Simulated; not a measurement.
# The CdS/CdSe superlattice along [001]: levels across the interface

How do the two sides of the CdS/CdSe superlattice along [001] line up? Spin–orbit coupling is left out of the bands throughout.

Calculated with an electronic-structure code; DFT, LDA, plane-wave PAW, default files, scalar-relativistic.

## (1) Set-up

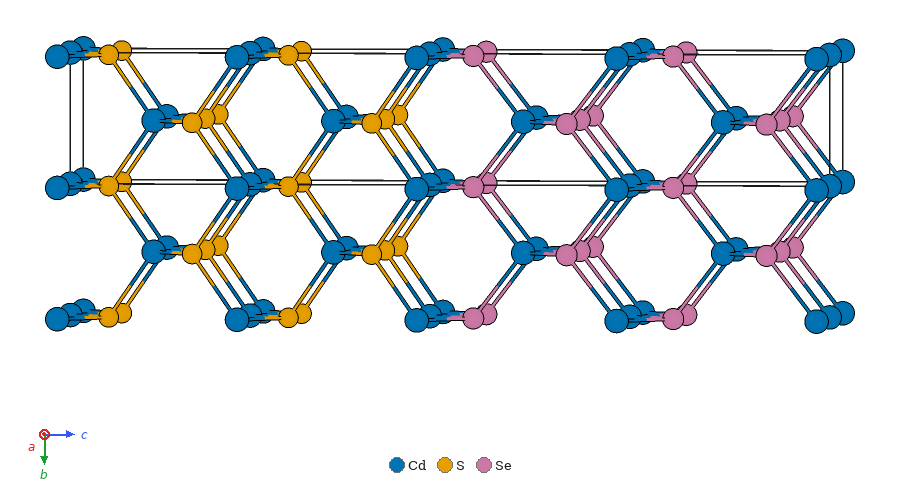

Start, viewed from the side, with the c axis across the page; cadmium blue, sulfur orange, selenium pink. 2×2×1 cells are drawn. Some periodic images of atoms are drawn too.

The cell holds 16 atoms: 8 Cd, 4 S and 4 Se. Cell: a = 4.179 Å, b = 4.179 Å, c = 24.285 Å, α = 90.0°, β = 90.0°, γ = 90.0°. It derives from CdS and CdSe. How the cell was made: superlattice; lower half CdS; upper half CdSe; 8 atomic planes a side; in-plane lattice 5.9099 Å as the cubic edge; in-plane lattice (Å): 5.9099. The structure's axis is c.

## (2) Relaxing the atoms

Atoms near a foreign or missing neighbour move off the ideal sites, so they are relaxed first.

Input file input.yaml:

```yaml
crystal:
  lattice:
    - [4.1789201833, 0.0, 0.0]
    - [0.0, 4.1789201833, 0.0]
    - [0.0, 0.0, 24.2853814313]
  atoms:
    - { symbol: Cd, position: [0.0, 0.0, 0.0] }
    - { symbol: S, position: [0.5, 0.0, 0.0591757829] }
    - { symbol: Cd, position: [0.5, 0.5, 0.1183515659] }
    - { symbol: S, position: [0.0, 0.5, 0.1775273488] }
    - { symbol: Cd, position: [0.0, 0.0, 0.2367031318] }
    - { symbol: S, position: [0.5, 0.0, 0.2958789147] }
    - { symbol: Cd, position: [0.5, 0.5, 0.3550546976] }
    - { symbol: S, position: [0.0, 0.5, 0.4142304806] }
    - { symbol: Cd, position: [0.0, 0.0, 0.4734062635] }
    - { symbol: Se, position: [0.5, 0.0, 0.5392304806] }
    - { symbol: Cd, position: [0.5, 0.5, 0.6050546976] }
    - { symbol: Se, position: [0.0, 0.5, 0.6708789147] }
    - { symbol: Cd, position: [0.0, 0.0, 0.7367031318] }
    - { symbol: Se, position: [0.5, 0.0, 0.8025273488] }
    - { symbol: Cd, position: [0.5, 0.5, 0.8683515659] }
    - { symbol: Se, position: [0.0, 0.5, 0.9341757829] }
kpoints:
  mp_grid: { grid: [6, 6, 1] }
scf:
  occupations: { method: fermi_dirac, width: 0.02 }
  n_extra_bands: 16
hamiltonian:
  xc: lda
  pseudopotentials: { kind: paw }
output:
  forces: true
relax:
  f_tol: 0.03
  max_steps: 40
  cell: { fix: [a, b, angles] }
```

Started as:

```console
dft run input.yaml --threads 3 --pin off --max-ram 8192MiB --backend cpu --events-out ev --progress --plain --runs-dir out
```

Numbers of over 12 decimals in the logs are rounded to 6 here.

Output:

```text
scf.n_extra_bands = 16 over 124 filled bands (N_el = 248.0): the run solves 140 bands
Engine: dft, x86_64-unknown-linux-gnu
Pseudopotentials: kind: paw
Pseudopotential: Cd, paw, valence charge 20, recommended cutoff 420 eV (normal), Cd.paw
Pseudopotential: S, paw, valence charge 6, recommended cutoff 420 eV (normal), S.paw
Pseudopotential: Se, paw, valence charge 16, recommended cutoff 420 eV (normal), Se.paw
Functional definition: SPW92
  exchange = slater_x
  correlation = pw_c
Crystal: 16 atoms, lattice volume = 424.105 Å³
Basis set: ecut = 420 eV, 8209 PW (Γ)
Bands: 140, of which v1, the nominal top of the filled ones, is band 124 counted from 1 (123 counted from 0)
Symmetry: 8 space group operations
Space group: P-4m2 (ITA 115), of the structure as read, at distance tolerance 7.5e-5 Å
k-points: 10 of 36
Non-local potential: Cd, projectors of the file, l = 0: 3, l = 1: 2, l = 2: 2, l = 3: 1
Non-local potential: S, projectors of the file, l = 0: 2, l = 1: 2, l = 2: 2
Non-local potential: Se, projectors of the file, l = 0: 2, l = 1: 2, l = 2: 3, l = 3: 1
PAW form: soft (Blöchl's): semilocal exchange-correlation on the pseudo side does not see the compensation charge
PAW frozen core: Cd, regenerated for the run's functional, and the local potential with it (the file was generated under x = pbe(κ = 0.804, μ = 0.219515), c = pbe(β = 0.066725))
PAW frozen core: S, regenerated for the run's functional, and the local potential with it (the file was generated under x = pbe(κ = 0.804, μ = 0.219515), c = pbe(β = 0.066725))
PAW frozen core: Se, regenerated for the run's functional, and the local potential with it (the file was generated under x = pbe(κ = 0.804, μ = 0.219515), c = pbe(β = 0.066725))
PAW one-centre angular grid: Cd, 590 points (default); XC on 64 Gauss nodes
PAW one-centre angular grid: S, 110 points (default); XC on 64 Gauss nodes
PAW one-centre angular grid: Se, 590 points (default); XC on 64 Gauss nodes
Initial density: superposition of atomic densities (neutral atoms: chi_scale 0, normalization atom), corrected by the library's trained network
Initial wavefunctions: pseudopotential atomic-orbital guess
Functional: x = slater, c = lda
SCF iter   1: F=—  HF=-89963.374381 eV  |F-HF|=—  |Δ(HF+E_count)|=         —  Δρ=7.80e-3  dr2=2.54e-1  ethr=1.77e-3  ⟨swp⟩=6.0  Hψ=4863  notcnv=0
preconditioner: auto → Resta (q_TF=auto, 2.495 Å⁻¹)  ε∞=5.2  [insulator: Δε(μ)=0.409 eV  Ē_g=10.523 eV  σ=0.020 eV  W_gap=1.00  n_scr=122 (ndim 8)  ℏωp=21.6 eV  f_vac=0.171  D(μ)=0.00/eV (n_scr^D=0)  ε∞_Penn≈5.2]
SCF iter   2: F=—  HF=-89963.309831 eV  |F-HF|=—  |Δ(HF+E_count)|=   6.46e-2  Δρ=3.20e-3  dr2=4.38e-2  ethr=1.02e-4  ⟨swp⟩=2.6  Hψ=2647  notcnv=0  defer=86
SCF iter   3: F=—  HF=-89963.298527 eV  |F-HF|=—  |Δ(HF+E_count)|=   1.13e-2  Δρ=9.89e-4  dr2=4.21e-3  ethr=1.76e-5  ⟨swp⟩=2.0  Hψ=1752  notcnv=0  defer=86
SCF iter   4: F=—  HF=-89963.297972 eV  |F-HF|=—  |Δ(HF+E_count)|=   5.55e-4  Δρ=2.20e-4  dr2=3.08e-4  ethr=1.70e-6  ⟨swp⟩=2.0  Hψ=1543  notcnv=0  defer=86
SCF iter   5: F=—  HF=-89963.298046 eV  |F-HF|=—  |Δ(HF+E_count)|=   7.45e-5  Δρ=8.38e-5  dr2=4.65e-5  ethr=1.24e-7  ⟨swp⟩=2.0  Hψ=2231  notcnv=0  defer=86
SCF iter   6: F=—  HF=-89963.298680 eV  |F-HF|=—  |Δ(HF+E_count)|=   6.33e-4  Δρ=2.71e-5  dr2=5.06e-6  ethr=1.88e-8  ⟨swp⟩=2.0  Hψ=2250  notcnv=0  defer=86
SCF iter   7: F=—  HF=-89963.298680 eV  |F-HF|=—  |Δ(HF+E_count)|=   6.25e-8  Δρ=1.02e-5  dr2=4.46e-7  ethr=2.04e-9  ⟨swp⟩=2.0  Hψ=2234  notcnv=0  defer=86
SCF iter   8: F=-89963.298680 eV  HF=-89963.298680 eV  |F-HF|=2.25e-8  |Δ(HF+E_count)|=   7.32e-8  Δρ=2.87e-6  dr2=4.13e-8  ethr=4.03e-11  ⟨swp⟩=4.0  Hψ=4817  notcnv=0
SCF 1 converged in 8 iterations: F = -89963.298680 eV  dr2 = 4.13e-8
  greatest PAW one-centre occupation: 1.000 electrons in one spin orbital (limit 2), on the Cd atom at site 12 (counted from 0), in its partial waves of l = 0
relax step   1: F+E_penalty+E_count = -89963.29867984 eV  Δ(F+E_penalty+E_count) = +0.000e0 eV  max|allowed force component| = 5.699e-2 eV/Å  Δτ_max = 0.0000 Å  P = -2.390 GPa  Ω = 424.105 Å³  fix = [a, b, alpha, beta, gamma]  reactions: a -2.155, b -2.155 GPa  (8 SCF iters, dr2 threshold 1.00e-7 eV, accepted)
Crystal: 16 atoms, lattice volume = 405.492 Å³
Basis set: ecut = 420 eV, 7845 PW (Γ)
Initial density: handed on by an earlier stage of this run
Initial wavefunctions: those handed on with the density
iter 1 solved again at ethr=5.18e-5 eV; its pass at ethr=3.10e-3 eV (dr2=1.28e-1 eV) is discarded
SCF iter   1: F=—  HF=-89963.466557 eV  |F-HF|=—  |Δ(HF+E_count)|=         —  Δρ=3.18e-3  dr2=1.29e-1  ethr=5.18e-5  ⟨swp⟩=3.0  Hψ=7501  notcnv=0
preconditioner: auto → Resta (q_TF=auto, 2.514 Å⁻¹)  ε∞=5.2  [insulator: Δε(μ)=0.456 eV  Ē_g=10.797 eV  σ=0.020 eV  W_gap=1.00  n_scr=114 (ndim 8)  ℏωp=22.1 eV  f_vac=0.143  D(μ)=0.00/eV (n_scr^D=0)  ε∞_Penn≈5.2]
SCF iter   2: F=—  HF=-89963.445635 eV  |F-HF|=—  |Δ(HF+E_count)|=   2.09e-2  Δρ=1.64e-3  dr2=1.62e-2  ethr=5.18e-5  ⟨swp⟩=3.1  Hψ=1862  notcnv=0  defer=3
SCF iter   3: F=—  HF=-89963.442207 eV  |F-HF|=—  |Δ(HF+E_count)|=   3.43e-3  Δρ=5.36e-4  dr2=1.49e-3  ethr=6.54e-6  ⟨swp⟩=2.1  Hψ=2843  notcnv=0  defer=87
SCF iter   4: F=—  HF=-89963.442566 eV  |F-HF|=—  |Δ(HF+E_count)|=   3.59e-4  Δρ=1.34e-4  dr2=1.07e-4  ethr=6.00e-7  ⟨swp⟩=2.1  Hψ=2304  notcnv=0  defer=92
SCF iter   5: F=—  HF=-89963.442524 eV  |F-HF|=—  |Δ(HF+E_count)|=   4.18e-5  Δρ=5.84e-5  dr2=1.30e-5  ethr=4.30e-8  ⟨swp⟩=2.0  Hψ=2544  notcnv=0  defer=92
SCF iter   6: F=-89963.442527 eV  HF=-89963.442527 eV  |F-HF|=3.01e-7  |Δ(HF+E_count)|=   2.99e-6  Δρ=1.87e-5  dr2=1.45e-6  ethr=6.45e-10  ⟨swp⟩=5.0  Hψ=5445  notcnv=0
SCF 2 converged in 6 iterations: F = -89963.442527 eV  dr2 = 1.45e-6
  greatest PAW one-centre occupation: 1.000 electrons in one spin orbital (limit 2), on the Cd atom at site 14 (counted from 0), in its partial waves of l = 0
relax step   2: F+E_penalty+E_count = -89963.44252743 eV  Δ(F+E_penalty+E_count) = -1.438e-1 eV  max|allowed force component| = 1.217e-1 eV/Å  Δτ_max = 0.0524 Å  P = +0.205 GPa  Ω = 405.492 Å³  energy of the carried Pulay correction = +2.386e-3 eV  fix = [a, b, alpha, beta, gamma]  reactions: a +0.101, b +0.101 GPa  (6 SCF iters, dr2 threshold 1.60e-6 eV, accepted)
Crystal: 16 atoms, lattice volume = 407.489 Å³
Basis set: ecut = 420 eV, 7853 PW (Γ)
iter 1 solved again at ethr=1.06e-5 eV; its pass at ethr=3.10e-3 eV (dr2=2.63e-2 eV) is discarded
SCF iter   1: F=—  HF=-89963.459455 eV  |F-HF|=—  |Δ(HF+E_count)|=         —  Δρ=3.04e-3  dr2=2.61e-2  ethr=1.06e-5  ⟨swp⟩=2.5  Hψ=6210  notcnv=0
preconditioner: auto → Resta (q_TF=auto, 2.512 Å⁻¹)  ε∞=5.2  [insulator: Δε(μ)=0.587 eV  Ē_g=10.768 eV  σ=0.020 eV  W_gap=1.00  n_scr=114 (ndim 8)  ℏωp=22.1 eV  f_vac=0.150  D(μ)=0.00/eV (n_scr^D=0)  ε∞_Penn≈5.2]
SCF iter   2: F=—  HF=-89963.451852 eV  |F-HF|=—  |Δ(HF+E_count)|=   7.60e-3  Δρ=1.46e-3  dr2=4.73e-3  ethr=1.05e-5  ⟨swp⟩=2.1  Hψ=2381  notcnv=0
SCF iter   3: F=—  HF=-89963.450550 eV  |F-HF|=—  |Δ(HF+E_count)|=   1.30e-3  Δρ=2.33e-4  dr2=1.87e-4  ethr=1.91e-6  ⟨swp⟩=2.1  Hψ=2380  notcnv=0
SCF iter   4: F=—  HF=-89963.451145 eV  |F-HF|=—  |Δ(HF+E_count)|=   5.95e-4  Δρ=7.29e-5  dr2=2.60e-5  ethr=7.54e-8  ⟨swp⟩=2.0  Hψ=2553  notcnv=0
SCF iter   5: F=—  HF=-89963.451136 eV  |F-HF|=—  |Δ(HF+E_count)|=   8.88e-6  Δρ=2.45e-5  dr2=3.23e-6  ethr=1.05e-8  ⟨swp⟩=2.0  Hψ=2540  notcnv=0
SCF iter   6: F=-89963.451135 eV  HF=-89963.451135 eV  |F-HF|=1.38e-7  |Δ(HF+E_count)|=   4.59e-7  Δρ=9.04e-6  dr2=5.62e-7  ethr=3.73e-10  ⟨swp⟩=4.0  Hψ=5141  notcnv=0
SCF 3 converged in 6 iterations: F = -89963.451135 eV  dr2 = 5.62e-7
relax step   3: F+E_penalty+E_count = -89963.45113508 eV  Δ(F+E_penalty+E_count) = -8.608e-3 eV  max|allowed force component| = 1.073e-2 eV/Å  Δτ_max = 0.0589 Å  P = -0.115 GPa  Ω = 407.489 Å³  energy of the carried Pulay correction = +2.125e-3 eV  fix = [a, b, alpha, beta, gamma]  reactions: a -0.171, b -0.171 GPa  (6 SCF iters, dr2 threshold 9.26e-7 eV, accepted)
Initial wavefunctions: pseudopotential atomic-orbital guess (no wavefunctions were taken with the density)
iter 1 solved again at ethr=8.20e-8 eV; its pass at ethr=3.10e-3 eV (dr2=2.03e-4 eV) is discarded
SCF iter   1: F=—  HF=-89963.448526 eV  |F-HF|=—  |Δ(HF+E_count)|=         —  Δρ=6.40e-5  dr2=3.02e-6  ethr=8.20e-8  ⟨swp⟩=3.0  Hψ=8586  notcnv=0
preconditioner: auto → Resta (q_TF=auto, 2.512 Å⁻¹)  ε∞=5.2  [insulator: Δε(μ)=0.571 eV  Ē_g=10.768 eV  σ=0.020 eV  W_gap=1.00  n_scr=114 (ndim 8)  ℏωp=22.1 eV  f_vac=0.150  D(μ)=0.00/eV (n_scr^D=0)  ε∞_Penn≈5.2]
SCF iter   2: F=—  HF=-89963.448843 eV  |F-HF|=—  |Δ(HF+E_count)|=   3.17e-4  Δρ=3.16e-5  dr2=9.50e-7  ethr=1.22e-9  ⟨swp⟩=2.0  Hψ=2589  notcnv=0
SCF iter   3: F=—  HF=-89963.448843 eV  |F-HF|=—  |Δ(HF+E_count)|=   1.47e-7  Δρ=9.31e-6  dr2=1.35e-7  ethr=3.83e-10  ⟨swp⟩=1.0  Hψ=1400  notcnv=0
SCF iter   4: F=—  HF=-89963.448843 eV  |F-HF|=—  |Δ(HF+E_count)|=   9.46e-9  Δρ=1.58e-6  dr2=1.34e-8  ethr=5.44e-11  ⟨swp⟩=2.2  Hψ=2191  notcnv=0
SCF iter   5: F=—  HF=-89963.448843 eV  |F-HF|=—  |Δ(HF+E_count)|=   1.86e-9  Δρ=7.15e-7  dr2=3.23e-9  ethr=5.40e-12  ⟨swp⟩=2.1  Hψ=2432  notcnv=0
SCF iter   6: F=-89963.448843 eV  HF=-89963.448843 eV  |F-HF|=7.28e-11  |Δ(HF+E_count)|=  4.37e-11  Δρ=1.41e-7  dr2=1.12e-10  ethr=1.00e-12  ⟨swp⟩=2.6  Hψ=5126  notcnv=0
SCF 4 converged in 6 iterations: F = -89963.448843 eV  dr2 = 1.12e-10
relax step   4: F+E_penalty+E_count = -89963.44884313 eV  Δ(F+E_penalty+E_count) = +2.292e-3 eV  max|allowed force component| = 1.087e-2 eV/Å  Δτ_max = 0.0000 Å  P = -0.114 GPa  Ω = 407.489 Å³  fix = [a, b, alpha, beta, gamma]  reactions: a -0.169, b -0.169 GPa  stress off target by 2.40e-3 GPa on what of the cell is left free  SCF on the basis re-selected at this cell (its energy is not comparable with the rows above)  (6 SCF iters)
basis re-selected at this cell: Δ(F+E_penalty+E_count) = +2.292e-3 eV, ΔP = +0.001 GPa vs the last step (what re-selecting the basis moved, of the pressure what is left beyond the Pulay correction that the steps carried, after the strain that the cell walked since its last selection, with what the two solves' SCF thresholds leave and, on support functions, any second-order correction that the steps lacked; it is no measure of the basis error at this ecutwfc). The dense FFT grid was sized anew with the basis: this SCF ran on 30×30×160 points, the steps before it on 30×30×180, so part of this shift can come from that change (see relax.cell in the input reference). [rest of the remark cut]
SCF converged after 6 iterations
Free energy (F): -89963.448843 eV
Harris-Foulkes:  -89963.448843 eV  (|F-HF|=7.28e-11)
Internal energy: -89963.448843 eV  (E = F + TS)
E sigma→0 (E₀):  -89963.448843 eV
Entropy (-TS):   -0.000000 eV (-0.000 meV/atom)
Fermi energy:    7.847432 eV
--- Per-component energies (eV) ---
  E_band       = -5556.222284
  E_kinetic    = 4951.736775
  E_local      = -44759.224278  (includes V_loc(G=0)·N_el)
  E_nonlocal   = -1912.183677
  E_hartree    = 21089.637372
  E_xc         = -2205.099123
  E_vxc        = -2518.174694  (∫ρ·V_xc dr)
  E_paw        = -41162.007358  (= ΣΔE_a)
  E_vpaw       = -3497.649850  (= ΣTr[D̂ρ^β])
  E_aug_tail   = -0.002225  (compensation charges beyond the density's cutoff)
  E_ewald      = -25981.921120
  E_core_change = 15.614790  (= ΣΔE_core)
  E_smearing   = -0.000000  (= −TS)
  E_closure    = 0.000000  (closes the sum)
  Σ components = -89963.448843   (vs F -89963.448843, Δ=0.00e0)
--- Forces (eV/Å), atoms counted from 1 ---
  atom   1  Cd    -0.00000000     0.00000000    -0.01087116
  atom   2  S      0.00000000    -0.00000000    -0.00979999
  atom   3  Cd    -0.00000000     0.00000000     0.00291961
  atom   4  S      0.00000000    -0.00000000     0.00284886
  atom   5  Cd    -0.00000000     0.00000000     0.00000000
  atom   6  S      0.00000000    -0.00000000    -0.00284886
  atom   7  Cd    -0.00000000     0.00000000    -0.00291961
  atom   8  S      0.00000000    -0.00000000     0.00979999
  atom   9  Cd    -0.00000000     0.00000000     0.01087116
  atom  10  Se     0.00000000    -0.00000000     0.00941706
  atom  11  Cd    -0.00000000     0.00000000    -0.00344758
  atom  12  Se     0.00000000    -0.00000000    -0.00358894
  atom  13  Cd    -0.00000000     0.00000000     0.00000000
  atom  14  Se     0.00000000    -0.00000000     0.00358894
  atom  15  Cd    -0.00000000     0.00000000     0.00344758
  atom  16  Se     0.00000000    -0.00000000    -0.00941706
  max |Σ_I F_I| component: 9.71e-17 eV/Å
--- Stress (GPa, compression-positive) ---
       -0.169358       0.000000       0.000000
        0.000000      -0.169358      -0.000000
        0.000000      -0.000000      -0.002399
  P = ⅓ Tr σ = -0.1137 GPa (-1.137 kbar)
--- Relaxed structure (3 steps of the walk, 3 accepted, 1 SCFs on fresh bases) ---
  F+E_penalty+E_count = -89963.44884313 eV   max|allowed force component| = 1.087e-2 eV/Å   (the final SCF, on the basis selected at the relaxed cell)
  cell:  # Å, volume = 407.4890 Å³
    - [4.1789201833, 0.0, 0]
    - [0.0, 4.1789201833, 0.0]
    - [0, 0.0, 23.333921]
  atoms:
    - { symbol: Cd, position: [0, 0.0, 0.000265865] }
    - { symbol: S, position: [0.5, 0.0, 0.059527] }
    - { symbol: Cd, position: [0.5, 0.5, 0.118627] }
    - { symbol: S, position: [0, 0.5, 0.177648] }
    - { symbol: Cd, position: [0, 0.0, 0.236703] }
    - { symbol: S, position: [0.5, 0.0, 0.295758] }
    - { symbol: Cd, position: [0.5, 0.5, 0.354779] }
    - { symbol: S, position: [0, 0.5, 0.413880] }
    - { symbol: Cd, position: [0, 0.0, 0.473140] }
    - { symbol: Se, position: [0.5, 0.0, 0.538961] }
    - { symbol: Cd, position: [0.5, 0.5, 0.604832] }
    - { symbol: Se, position: [0, 0.5, 0.670786] }
    - { symbol: Cd, position: [0, 0.0, 0.736703] }
    - { symbol: Se, position: [0.5, 0.0, 0.802620] }
    - { symbol: Cd, position: [0.5, 0.5, 0.868574] }
    - { symbol: Se, position: [0, 0.5, 0.934446] }
```

Elapsed: 66 s, on 3 threads of Intel Xeon at 2.80GHz (Skylake/Cascade Lake), shared host; peak memory 1.4 GiB; 2.6 min of CPU time.

The steps of the relaxation:

```
step  energy less that of the first step (eV)  largest force component (eV/Å)  pressure (GPa)  volume (Å³)
   1                                   0.0000                          0.0570           -2.39       424.10
   2                                  -0.1438                          0.1217            0.21       405.49
   3                                  -0.1525                          0.0107           -0.11       407.49
  4*                                  -0.1502                          0.0109           -0.11       407.49
```

Relaxation steps marked * repeat the geometry before them on a plane-wave basis chosen anew for their cell, so energy and pressure can jump there.

The run keeps the 8 symmetry operations that it works with, so distortions that break them were not tested.

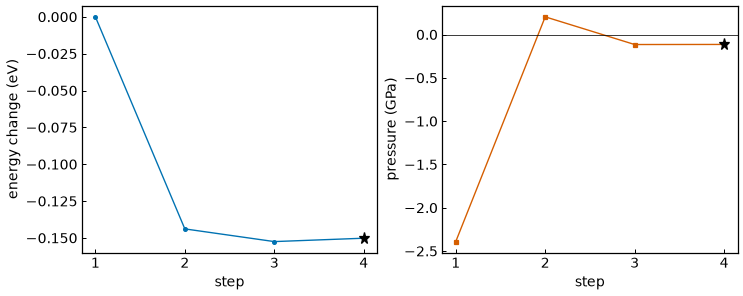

Energy and pressure along the relaxation. Stars mark steps on a basis chosen anew.

| cell as run | before | after | change |
| --- | --- | --- | --- |
| a (Å) | 4.179 | 4.179 | +0.0 % |
| b (Å) | 4.179 | 4.179 | +0.0 % |
| c (Å) | 24.285 | 23.334 | -3.9 % |
| volume (Å³/atom) | 26.51 | 25.47 | -3.9 % |

Numbers from this step:

| Item | Value |
| --- | --- |
| free energy | -89963.4488 eV |
| Fermi energy | 7.847 eV |
| gap by band count | 0.5707 eV |
| symmetry operations | 8 |
| pressure | -0.1137 GPa |

The relaxation ends with a largest force component of 0.011 eV/Å.

(Continued in part 2 of 3.)

[Logs are printed without paths, hosts, clocks, repeated set-up lines and the standing remarks that a program may print on its own settings, such as how far it seeks lower states.]

[Hosts, paths, dates, database ids (printed as entryN), source tags and the programs' standing remarks are cut or masked in the printed files.]

[Maps of the electrostatic potential energy from the program leave out the sawtooth potential of an applied field or a dipole correction, so their vacuum need not be flat; work functions include it.]
